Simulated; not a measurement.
# The crystal structure of CaSnF₆

CaSnF₆ in the trigonal space group R3̄; a = 5.963 Å and c = 14.800 Å. The picture shows the structure after relaxing cell and atoms with PBE.

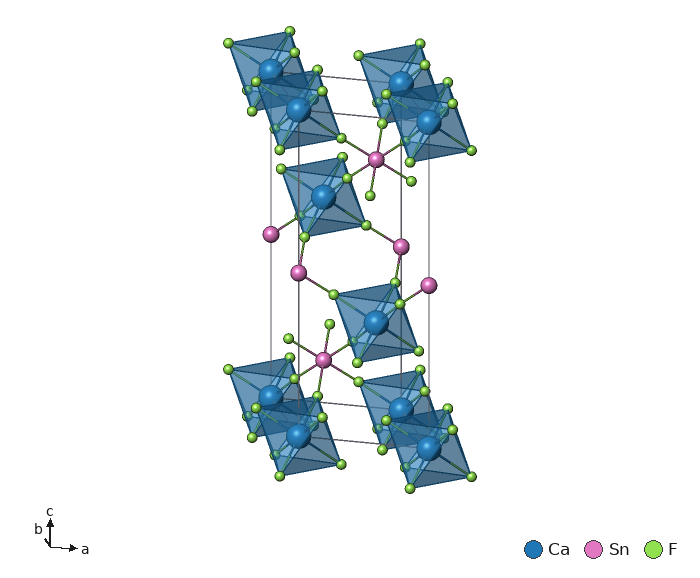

The Ca atoms sit inside the shaded polyhedra. The frame is the conventional cell. Atoms beyond the cell are drawn where they complete the neighbours of those inside.

Each Ca has six F neighbours, 2.27 Å away, at the corners of a regular octahedron. Each Sn has six F neighbours, 2.00 Å away, at the corners of a regular octahedron. No two CaF₆ octahedra have an atom in common. No two SnF₆ octahedra have an atom in common. Each F is bound to one Ca and one Sn. Taken together, the bonds run through the whole crystal in three dimensions.

With 3 formula units in a cell of 455.7 Å³ the density is 2.98 g/cm³. Whether CaSnF₆ takes this structure at room conditions isn't tested here.

Run time: 48 s on 1 thread of AMD EPYC 9R45 (Zen 5), shared host (cell relaxation, PBE, CaSnF6, 8 atoms, k-mesh 6×6×6, cutoff 420 eV).
